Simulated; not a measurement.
## Zr_Al (0) in a 54-atom cell of AlN (F-43m)

How does the lattice of AlN (F-43m) respond to Zr_Al at charge 0, and which states lie at the filling edge? The model is a cell of 54 host atoms with 1 Al taken out and 1 Zr put in.

Method: plane-wave PAW DFT, r2SCAN; relaxation and single points of a defect supercell.

## (1) The starting structure

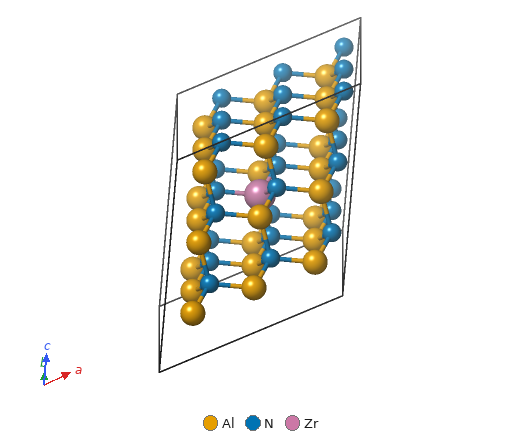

The cell as given, slightly off an axis (aluminium orange, nitrogen blue, zirconium pink).

The cell holds 54 atoms: 26 Al, 27 N and 1 Zr. Cell: a = 9.269 Å, b = 9.269 Å, c = 9.269 Å, α = 60.0°, β = 60.0°, γ = 60.0°. It derives from AlN (space group F-43m). Nearest the centre at fractional (0.333, 0.667, 0.667): Zr35 at 0.00 Å, N34 at 1.89 Å, N30 at 1.89 Å, N18 at 1.89 Å, N36 at 1.89 Å, Al23 at 3.09 Å, Al31 at 3.09 Å, Al5 at 3.09 Å.

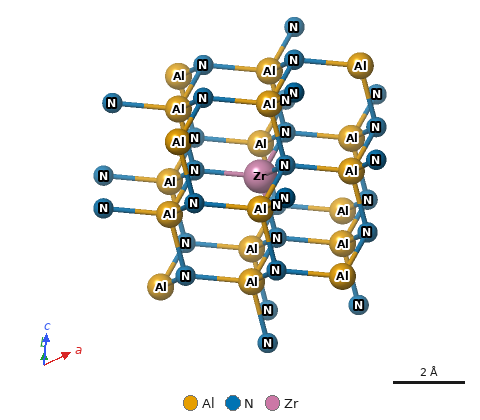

The atoms within 5 Å of the centre.

Coordinates:

```xyz
54
Lattice="0.0000 6.5542 6.5542 6.5542 0.0000 6.5542 6.5542 6.5542 0.0000" Properties=species:S:1:pos:R:3 pbc="T T T"
Al    0.0000    0.0000    0.0000
N     1.0924    1.0924    1.0924
Al    2.1847    2.1847    0.0000
N     3.2771    3.2771    1.0924
Al    4.3695    4.3695    0.0000
N     5.4618    5.4618    1.0924
Al    2.1847    0.0000    2.1847
N     3.2771    1.0924    3.2771
Al    4.3695    2.1847    2.1847
N     5.4618    3.2771    3.2771
Al    6.5542    4.3695    2.1847
N     7.6466    5.4618    3.2771
Al    4.3695    0.0000    4.3695
N     5.4618    1.0924    5.4618
Al    6.5542    2.1847    4.3695
N     7.6466    3.2771    5.4618
Al    8.7389    4.3695    4.3695
N     9.8313    5.4618    5.4618
Al    0.0000    2.1847    2.1847
N     1.0924    3.2771    3.2771
Al    2.1847    4.3695    2.1847
N     3.2771    5.4618    3.2771
Al    4.3695    6.5542    2.1847
N     5.4618    7.6466    3.2771
Al    2.1847    2.1847    4.3695
N     3.2771    3.2771    5.4618
Al    4.3695    4.3695    4.3695
N     5.4618    5.4618    5.4618
Al    6.5542    6.5542    4.3695
N     7.6466    7.6466    5.4618
Al    4.3695    2.1847    6.5542
N     5.4618    3.2771    7.6466
Al    6.5542    4.3695    6.5542
N     7.6466    5.4618    7.6466
Zr    8.7389    6.5542    6.5542
N     9.8313    7.6466    7.6466
Al    0.0000    4.3695    4.3695
N     1.0924    5.4618    5.4618
Al    2.1847    6.5542    4.3695
N     3.2771    7.6466    5.4618
Al    4.3695    8.7389    4.3695
N     5.4618    9.8313    5.4618
Al    2.1847    4.3695    6.5542
N     3.2771    5.4618    7.6466
Al    4.3695    6.5542    6.5542
N     5.4618    7.6466    7.6466
Al    6.5542    8.7389    6.5542
N     7.6466    9.8313    7.6466
Al    4.3695    4.3695    8.7389
N     5.4618    5.4618    9.8313
Al    6.5542    6.5542    8.7389
N     7.6466    7.6466    9.8313
Al    8.7389    8.7389    8.7389
N     9.8313    9.8313    9.8313
```

Screening for the image-charge correction: ε∞ = 4.64, ε0 = 8.51, computed on the host (DFPT, PBEsol, on the r2SCAN cell), and a cell off the functional's own equilibrium shifts the ionic part.

The cell's shortest repeat is 9.3 Å.

The run is spin-polarised, with the moment locked to 1 μB.

## (2) Geometry, r2SCAN

Each atom starts 0.05 Å or so off its site in a random direction: a symmetric start keeps its symmetry, and would miss off-centre moves and Jahn–Teller distortions. Forces are taken at one point at (¼, ¼, ¼). The electron count is odd, so at least one spin is unpaired; this run locks the moment at 1 μB.

q0_M1.relax/input.yaml

```yaml
crystal:
  lattice:
    - [0.0, 2.18472995, 2.18472995]
    - [2.18472995, 0.0, 2.18472995]
    - [2.18472995, 2.18472995, 0.0]
  atoms:
    - { symbol: Al, position: [0.0, 0.0, 0.0] }
    - { symbol: "N", position: [0.25, 0.25, 0.25] }
  supercell: [3, 3, 3]
  defects: [{ substitution: { at: 34, symbol: Zr } }]
basis:
  ecutwfc: 500
  xc_grid: 2
hamiltonian:
  xc: r2scan
  pseudopotentials: { kind: paw, paw: { folder: soft_1 } }
kpoints:
  mp_grid: { grid: [1, 1, 1], shift: [0.25, 0.25, 0.25] }
magnetization:
  spin_polarized: true
  initial_magnetization: 1
  spin_locking: { lock_magnetization: hard }
scf:
  occupations: { method: fixed }
  max_iter: 80
output:
  forces: true
  charged_corrections: { epsilon: 4.64, static_epsilon: 8.51 }
relax:
  f_tol: 0.02
  max_steps: 80
  random_displacement: { amplitude: 0.05, seed: 5742 }
checkpoint:
  write: "../q0_M1.relax.run"
  compress: false
  write_wavefunctions: true
  write_every: 100000
```

On the command line:

```console
dft run input.yaml --threads 4 --pin off --max-ram 7536MiB --backend cpu --events-out ev --progress --plain --runs-dir out
```

Numbers of over 12 decimals in the logs are rounded to 6 here.

Log:

```text
[... repeated set-up lines and file paths are left out, and long positions are rounded to six places ...]
Warning: This run holds its total moment fixed (magnetization.spin_locking.lock_magnetization: hard) and mixes its density by anderson or broyden (scf.mixing.algorithm, typed or taken by auto). [...]
Engine: dft, aarch64-unknown-linux-gnu
Pseudopotentials: kind: paw
Pseudopotential: Al, paw, valence charge 3, recommended cutoff 500 eV (meta_gga), soft_1/Al.paw
Pseudopotential: N, paw, valence charge 5, recommended cutoff 500 eV (meta_gga), soft_1/N.paw
Pseudopotential: Zr, paw, valence charge 12, recommended cutoff 500 eV (meta_gga), soft_1/Zr.paw
Functional definition: r2SCAN
  parameter k0 = 0.174
  parameter k1 = 0.065
  parameter a1 = 4.9479
  exchange = r2scan_x(k0 = k0, k1 = k1, a1 = a1)
  correlation = r2scan_c
Crystal: 54 atoms, lattice volume = 563.102 Å³
Basis set: ecut = 500 eV, 14331 PW (Γ), exchange–correlation on 144×144×144 points (8 copies of the dense FFT grid, shifted against one another)
Bands: 167, of which v1, the nominal top of the filled ones, is band 113 counted from 1 (112 counted from 0)
Symmetry: 1 space group operations
k-points: 1
Non-local potential: Al, projectors of the file, l = 0: 2, l = 1: 2, l = 2: 1
Non-local potential: N, projectors of the file, l = 0: 2, l = 1: 2, l = 2: 1
Non-local potential: Zr, projectors of the file, l = 0: 3, l = 1: 2, l = 2: 2, l = 3: 1
PAW form: soft (Blöchl's): semilocal exchange-correlation on the pseudo side does not see the compensation charge
PAW frozen core: Al, regenerated for the run's functional (the file was generated under x = pbe(κ = 0.804, μ = 0.219515), c = pbe(β = 0.066725))
PAW frozen core: N, regenerated for the run's functional (the file was generated under x = pbe(κ = 0.804, μ = 0.219515), c = pbe(β = 0.066725))
PAW frozen core: Zr, regenerated for the run's functional (the file was generated under x = pbe(κ = 0.804, μ = 0.219515), c = pbe(β = 0.066725))
PAW one-centre angular grid: Al, 302 points (default); XC on 160 Gauss nodes
PAW one-centre angular grid: N, 302 points (default); XC on 160 Gauss nodes
PAW one-centre angular grid: Zr, 590 points (default); XC on 160 Gauss nodes
Initial density: superposition of atomic densities (chi_scale 0.1, normalization cell, long waves kept (reshape's long-wave potential 0.20 eV rms))
Starting moments: Σ|m| = 1 μB on 54 of 54 sites
Initial wavefunctions: pseudopotential atomic-orbital guess
Functional: x = r2scan, c = r2scan; τ floored in thin density (d = 2e-4 eV/Å³)
SCF iter   1: F=—  HF=-28745.313752 eV  |F-HF|=—  |Δ(HF+E_count)|=         —  Δρ=6.86e-2 (↑6.86e-2 ↓6.80e-2)  dr2=1.41e2  dr2_τ=3.85e0  dr2_m=2.16e-1  M=1.000 μB ∫|m|=1.010 μB  β_m=1.20  ethr=3.10e-3  ⟨swp⟩=5.0  Hψ=1090  notcnv=0  defer=100
preconditioner: auto → Resta (q_TF=auto, 2.341 Å⁻¹)  ε∞=3.4  [insulator: Δε(μ)=0.068 eV  Ē_g=14.906 eV  n_scr=112 (ndim 8)  ℏωp=23.1 eV  f_vac=0.000  ε∞_Penn≈3.4]
spin=Collinear: Resta preconditioning applied to the charge; magnetization (m = ρ↑ − ρ↓) channel mixes plain (no charge-response kernel on spin).
SCF iter   2: F=—  HF=-28717.986117 eV  |F-HF|=—  |Δ(HF+E_count)|=    2.73e1  Δρ=3.66e-2 (↑3.59e-2 ↓3.66e-2)  dr2=4.12e1  dr2_τ=2.76e-1  dr2_m=1.51e-2  M=1.000 μB ∫|m|=1.083 μB  β_m=1.20  ethr=3.10e-3  ⟨swp⟩=3.0  Hψ=592  notcnv=0  defer=102  κ⁻¹=1.0e0(r=1)
SCF iter   3: F=—  HF=-28712.857493 eV  |F-HF|=—  |Δ(HF+E_count)|=    5.13e0  Δρ=1.81e-2 (↑1.81e-2 ↓1.76e-2)  dr2=4.08e0  dr2_τ=6.14e-2  dr2_m=5.45e-2  M=1.000 μB ∫|m|=1.136 μB  β_m=1.20  ethr=3.10e-3  ⟨swp⟩=4.0  Hψ=837  notcnv=0  defer=104  κ⁻¹=7.6e-2(r=2)
SCF iter   4: F=—  HF=-28713.504290 eV  |F-HF|=—  |Δ(HF+E_count)|=   6.47e-1  Δρ=1.26e-2 (↑1.25e-2 ↓1.26e-2)  dr2=1.88e0  dr2_τ=2.56e-2  dr2_m=2.00e-3  M=1.000 μB ∫|m|=1.163 μB  β_m=1.20  ethr=1.81e-3  ⟨swp⟩=2.0  Hψ=576  notcnv=0  defer=104  κ⁻¹=5.9e-3(r=3)
SCF iter   5: F=—  HF=-28713.649570 eV  |F-HF|=—  |Δ(HF+E_count)|=   1.45e-1  Δρ=3.02e-3 (↑2.97e-3 ↓3.02e-3)  dr2=1.50e-1  dr2_τ=2.29e-3  dr2_m=4.16e-3  M=1.000 μB ∫|m|=1.207 μB  β_m=1.20  ethr=8.36e-4  ⟨swp⟩=2.5  Hψ=399  notcnv=0  defer=104  κ⁻¹=1.4e-3(r=4)
SCF iter   6: F=—  HF=-28713.707735 eV  |F-HF|=—  |Δ(HF+E_count)|=   5.82e-2  Δρ=1.49e-3 (↑1.49e-3 ↓1.28e-3)  dr2=5.75e-2  dr2_τ=3.19e-4  dr2_m=5.73e-4  M=1.000 μB ∫|m|=1.164 μB  β_m=1.20  ethr=6.68e-5  ⟨swp⟩=3.0  Hψ=439  notcnv=0  defer=105  κ⁻¹=2.0e-4(r=5)
SCF iter   7: F=—  HF=-28713.713129 eV  |F-HF|=—  |Δ(HF+E_count)|=   5.39e-3  Δρ=9.48e-4 (↑9.48e-4 ↓8.53e-4)  dr2=2.83e-2  dr2_τ=1.06e-4  dr2_m=1.40e-4  M=1.000 μB ∫|m|=1.158 μB  β_m=1.20  ethr=2.55e-5  ⟨swp⟩=3.5  Hψ=439  notcnv=0  defer=105  κ⁻¹=7.9e-5(r=6)
SCF iter   8: F=—  HF=-28713.716218 eV  |F-HF|=—  |Δ(HF+E_count)|=   3.09e-3  Δρ=5.26e-4 (↑4.97e-4 ↓5.26e-4)  dr2=1.00e-2  dr2_τ=2.74e-5  dr2_m=7.29e-5  M=1.000 μB ∫|m|=1.163 μB  β_m=1.20  ethr=1.26e-5  ⟨swp⟩=3.5  Hψ=438  notcnv=0  defer=105  κ⁻¹=2.8e-5(r=7)
SCF iter   9: F=—  HF=-28713.716956 eV  |F-HF|=—  |Δ(HF+E_count)|=   7.37e-4  Δρ=3.27e-4 (↑3.27e-4 ↓2.85e-4)  dr2=3.62e-3  dr2_τ=1.09e-5  dr2_m=2.53e-5  M=1.000 μB ∫|m|=1.155 μB  β_m=1.20  ethr=4.46e-6  ⟨swp⟩=2.5  Hψ=521  notcnv=0  defer=105  κ⁻¹=8.2e-6(r=8)
SCF iter  10: F=—  HF=-28713.716909 eV  |F-HF|=—  |Δ(HF+E_count)|=   4.73e-5  Δρ=1.71e-4 (↑1.57e-4 ↓1.71e-4)  dr2=8.46e-4  dr2_τ=3.46e-6  dr2_m=1.30e-5  M=1.000 μB ∫|m|=1.156 μB  β_m=1.20  ethr=1.61e-6  ⟨swp⟩=2.0  Hψ=507  notcnv=0  defer=105  κ⁻¹=1.1e-5(r=8)
SCF iter  11: F=—  HF=-28713.717104 eV  |F-HF|=—  |Δ(HF+E_count)|=   1.95e-4  Δρ=7.43e-5 (↑7.43e-5 ↓7.00e-5)  dr2=1.62e-4  dr2_τ=8.40e-7  dr2_m=7.00e-6  M=1.000 μB ∫|m|=1.157 μB  β_m=1.20  ethr=3.76e-7  ⟨swp⟩=2.5  Hψ=462  notcnv=0  defer=105  κ⁻¹=5.1e-5(r=8)
SCF iter  12: F=—  HF=-28713.717144 eV  |F-HF|=—  |Δ(HF+E_count)|=   3.96e-5  Δρ=6.17e-5 (↑6.17e-5 ↓4.57e-5)  dr2=1.22e-4  dr2_τ=3.57e-7  dr2_m=3.37e-6  M=1.000 μB ∫|m|=1.157 μB  β_m=1.20  ethr=7.20e-8  ⟨swp⟩=2.5  Hψ=451  notcnv=0  defer=105  κ⁻¹=1.1e-5(r=8)
SCF iter  13: F=—  HF=-28713.717151 eV  |F-HF|=—  |Δ(HF+E_count)|=   7.78e-6  Δρ=4.44e-5 (↑4.44e-5 ↓3.52e-5)  dr2=6.46e-5  dr2_τ=1.78e-7  dr2_m=9.98e-7  M=1.000 μB ∫|m|=1.157 μB  β_m=1.20  ethr=5.44e-8  ⟨swp⟩=2.0  Hψ=462  notcnv=0  defer=105  κ⁻¹=5.4e-5(r=8)
SCF iter  14: F=—  HF=-28713.717155 eV  |F-HF|=—  |Δ(HF+E_count)|=   3.07e-6  Δρ=2.33e-5 (↑2.33e-5 ↓2.22e-5)  dr2=1.43e-5  dr2_τ=6.55e-8  dr2_m=2.21e-7  M=1.000 μB ∫|m|=1.158 μB  β_m=1.20  ethr=2.87e-8  ⟨swp⟩=2.5  Hψ=463  notcnv=0  defer=105  κ⁻¹=8.6e-5(r=8)
[...]
greatest PAW one-centre occupation: 1.008 electrons in one spin orbital (limit 2), on the Zr atom at site 34 (counted from 0), in its partial waves of l = 0
relax step   1: F+E_penalty+E_count = -28713.71716248 eV  Δ(F+E_penalty+E_count) = +0.000e0 eV  max|allowed force component| = 4.130e0 eV/Å  Δτ_max = 0.0000 Å  (18 SCF iters, dr2 threshold 1.00e-5 eV, accepted)
[... the SCF cycles and remarks between the steps are left out from here to the last step ...]
relax step   2: F+E_penalty+E_count = -28716.61192630 eV  Δ(F+E_penalty+E_count) = -2.895e0 eV  max|allowed force component| = 1.799e0 eV/Å  Δτ_max = 0.1656 Å  (13 SCF iters, dr2 threshold 1.00e-4 eV, accepted)
relax step   3: F+E_penalty+E_count = -28716.78824960 eV  Δ(F+E_penalty+E_count) = -1.763e-1 eV  max|allowed force component| = 3.023e0 eV/Å  Δτ_max = 0.1307 Å  (8 SCF iters, dr2 threshold 1.00e-4 eV, accepted)
relax step   4: F+E_penalty+E_count = -28717.50521528 eV  Δ(F+E_penalty+E_count) = -7.170e-1 eV  max|allowed force component| = 4.723e-1 eV/Å  Δτ_max = 0.0920 Å  (8 SCF iters, dr2 threshold 1.00e-4 eV, accepted)
relax step   5: F+E_penalty+E_count = -28717.53336967 eV  Δ(F+E_penalty+E_count) = -2.815e-2 eV  max|allowed force component| = 1.155e-1 eV/Å  Δτ_max = 0.0286 Å  (7 SCF iters, dr2 threshold 1.39e-5 eV, accepted)
relax step   6: F+E_penalty+E_count = -28717.53723079 eV  Δ(F+E_penalty+E_count) = -3.861e-3 eV  max|allowed force component| = 6.890e-2 eV/Å  Δτ_max = 0.0089 Å  (7 SCF iters, dr2 threshold 8.34e-7 eV, accepted)
relax step   7: F+E_penalty+E_count = -28717.53805593 eV  Δ(F+E_penalty+E_count) = -8.251e-4 eV  max|allowed force component| = 4.770e-2 eV/Å  Δτ_max = 0.0052 Å  (8 SCF iters, accepted)
relax step   8: F+E_penalty+E_count = -28717.53835521 eV  Δ(F+E_penalty+E_count) = -2.993e-4 eV  max|allowed force component| = 1.136e-2 eV/Å  Δτ_max = 0.0057 Å  (6 SCF iters, dr2 threshold 8.10e-7 eV, accepted)
iter 1 solved again at ethr=6.90e-11 eV; its pass at ethr=3.10e-3 eV (dr2=1.55e-7 eV) is discarded
SCF iter   1: F=—  HF=-28717.538355 eV  |F-HF|=—  |Δ(HF+E_count)|=         —  Δρ=3.36e-6 (↑3.36e-6 ↓3.12e-6)  dr2=1.55e-7  dr2_τ=2.00e-9  dr2_m=1.83e-9  M=1.000 μB ∫|m|=1.086 μB  β_m=1.20  ethr=6.90e-11  ⟨swp⟩=1.0  Hψ=786  notcnv=0  defer=92
SCF iter   2: F=-28717.538355 eV  HF=-28717.538355 eV  |F-HF|=4.40e-8  |Δ(HF+E_count)|=   4.46e-8  Δρ=2.46e-6 (↑2.46e-6 ↓2.37e-6)  dr2=9.13e-8  dr2_τ=9.59e-10  dr2_m=1.65e-10  M=1.000 μB ∫|m|=1.086 μB  ethr=4.44e-11  ⟨swp⟩=2.0  Hψ=917  notcnv=0
SCF 9 converged in 2 iterations: F = -28717.538355 eV  dr2 = 9.13e-8
relax step   9: F+E_penalty+E_count = -28717.53835523 eV  Δ(F+E_penalty+E_count) = -1.915e-8 eV  max|allowed force component| = 1.133e-2 eV/Å  Δτ_max = 0.0000 Å  (2 SCF iters, accepted)
NSCF: frozen V_eff on 1 k-points
the band table was solved once a step of the walk had ended and its energy, with any forces and stress, was formed, with the checks that follow a solve (1924 applications of the Hamiltonian). They found nothing against the state; [...]
iter 1 solved again at ethr=4.05e-11 eV; its pass at ethr=3.10e-3 eV (dr2=9.12e-8 eV) is discarded
SCF iter   1: F=—  HF=-28717.538355 eV  |F-HF|=—  |Δ(HF+E_count)|=         —  Δρ=2.46e-6 (↑2.46e-6 ↓2.37e-6)  dr2=9.12e-8  dr2_τ=9.59e-10  dr2_m=1.66e-10  M=1.000 μB ∫|m|=1.086 μB  β_m=1.20  ethr=4.05e-11  ⟨swp⟩=1.0  Hψ=934  notcnv=0
SCF iter   2: F=-28717.538355 eV  HF=-28717.538355 eV  |F-HF|=2.91e-8  |Δ(HF+E_count)|=   2.29e-8  Δρ=1.86e-6 (↑1.86e-6 ↓1.82e-6)  dr2=5.47e-8  dr2_τ=5.45e-10  dr2_m=2.28e-11  M=1.000 μB ∫|m|=1.086 μB  ethr=4.05e-11  ⟨swp⟩=3.0  Hψ=679  notcnv=0
SCF 10 converged in 2 iterations: F = -28717.538355 eV  dr2 = 5.47e-8
NSCF: frozen V_eff on 1 k-points
the band table was solved once a step of the walk had ended and its energy, with any forces and stress, was formed, with the checks that follow a solve (1290 applications of the Hamiltonian). They found nothing against the state; [...]
SCF converged after 2 iterations
Stability not checked: this state was not tested for a lower state beside it, because the mixer in use, unlike msr1, does not test its closes by its own steps (another_mixer; see scf.mixing.algorithm and scf.lower_state_search)
Magnetization: 1.0000 μB (113.0000 up, 112.0000 down)
Absolute magnetization: 1.0903 μB (∫|ρ↑−ρ↓|, with the PAW one-centre terms)
Spin contamination: 0.0034 ħ² per cell (⟨S²⟩ above its minimum at these occupations)
Per-site moments (μB) at R_I (Å): [(0.00126607, 0.770130), (0.00144931, 0.777232), (0.00121729, 0.772182), [... 51 left out ...]
Free energy (F): -28717.538355 eV
Harris-Foulkes:  -28717.538355 eV  (|F-HF|=2.91e-8)
Internal energy: -28717.538355 eV  (E = F + TS)
E sigma→0 (E₀):  -28717.538355 eV
Fermi energy:    10.746336 (↑ 10.746336, ↓ 7.057481) eV
--- Per-component energies (eV) ---
  E_band       = 217.642813
  E_kinetic    = 4575.214316
  E_local      = -6593.538315  (includes V_loc(G=0)·N_el)
  E_nonlocal   = 1243.528744
  E_hartree    = 2465.483340
  E_xc         = -2718.049099
  E_vxc        = -3359.233875  (∫ρ·V_xc dr)
  E_paw        = -18843.306874  (= ΣΔE_a)
  E_vpaw       = -759.752357  (= ΣTr[D̂ρ^β])
  E_aug_tail   = -0.000155  (compensation charges beyond the density's cutoff)
  E_vtau       = 180.457784  (kinetic-family band-sum trace: ∫τ·v_τ [+ j·A + Jᵃ·Aᵃ] dr)
  E_ewald      = -8844.344511
  E_core_change = -2.525802  (= ΣΔE_core)
  E_smearing   = -0.000000  (= −TS)
  E_closure    = 0.000000  (closes the sum)
  Σ components = -28717.538355   (vs F -28717.538355, Δ=0.00e0)
--- Forces (eV/Å), atoms counted from 1 ---
  atom   1  Al    -0.00128796    -0.00006169     0.00148914
  atom   2  N     -0.00008602     0.00004813     0.00017343
  [... 2 atoms left out ...]
  atom   5  Al     0.00528333    -0.00585280    -0.00644367
  [... 7 atoms left out ...]
  atom  13  Al     0.00102337    -0.00299683     0.00069570
  [... 4 atoms left out ...]
  atom  18  N      0.00465943    -0.00764282    -0.00148683
  [... 4 atoms left out ...]
  atom  23  Al    -0.00233143     0.00703552    -0.00088036
  [... 6 atoms left out ...]
  atom  30  N     -0.00558823     0.00205524     0.00521251
  atom  31  Al    -0.00028496    -0.00285937    -0.00056743
  [... 2 atoms left out ...]
  atom  34  N      0.00015569     0.00266774    -0.00408629
  atom  35  Zr     0.00439536    -0.00228495    -0.00555114
  atom  36  N      0.00759677     0.00627928     0.01134667
  [... 16 atoms left out ...]
  atom  53  Al     0.00295241    -0.00698745    -0.00247973
  [... 1 atom left out ...]
  max |Σ_I F_I| component: 2.72e-3 eV/Å
--- Band table (eV) ---
  k-point 0 ↑: bands = ["-41.0397", "-18.7673", "-18.7561", "-18.5886", [... 159 left out ...] "18.5058", "18.5317", "18.6136", "18.7616"]
  k-point 0 ↓: bands = ["-40.9171", "-18.6777", "-18.6701", "-18.3509", [... 159 left out ...] "18.5202", "18.5630", "18.7561", "18.7913"]
--- Relaxed structure (9 steps of the walk, 9 accepted, 0 SCFs on fresh bases) ---
  F+E_penalty+E_count = -28717.53835523 eV   max|allowed force component| = 1.133e-2 eV/Å
  atoms:
    - { symbol: Al, position: [-0.001247, 0.001947, 0.000416] }
    - { symbol: N, position: [0.083708, 0.083351, 0.083792] }
    [... 2 atoms left out ...]
    - { symbol: Al, position: [0.006589, 0.001355, 0.662984] }
    [... 7 atoms left out ...]
    - { symbol: Al, position: [-0.005223, 0.665503, 0.006552] }
    [... 4 atoms left out ...]
    - { symbol: N, position: [0.060797, 0.752864, 0.761187] }
    [... 4 atoms left out ...]
    - { symbol: Al, position: [0.328785, 0.001528, 0.662636] }
    [... 6 atoms left out ...]
    - { symbol: N, position: [0.422796, 0.396892, 0.756842] }
    - { symbol: Al, position: [0.333470, 0.665904, 0.005613] }
    [... 2 atoms left out ...]
    - { symbol: N, position: [0.427552, 0.753281, 0.393968] }
    - { symbol: Zr, position: [0.329705, 0.676928, 0.662748] }
    - { symbol: N, position: [0.426056, 0.752455, 0.759713] }
    [... 16 atoms left out ...]
    - { symbol: Al, position: [0.671989, 0.665829, 0.667254] }
    [... 1 atom left out ...]
```

The job ended after 2.6 min (4 threads of Arm Neoverse V2, shared host; peak memory 1.9 GiB).

(Part 1 of 2 ends here.)

[Logs are printed without paths, hosts, clocks, repeated set-up lines and the standing remarks that a program may print on its own settings, such as how far it seeks lower states.]

[Hosts, paths, dates, database ids (printed as entryN), source tags and the programs' standing remarks are cut or masked in the printed files.]

[A defect's name tells the site on which it was built; relaxed atoms can leave that site.]

[For some hosts the program warned that the k-mesh of the response run may be too coarse for force constants and the static dielectric constant; such warnings are not shown here.]
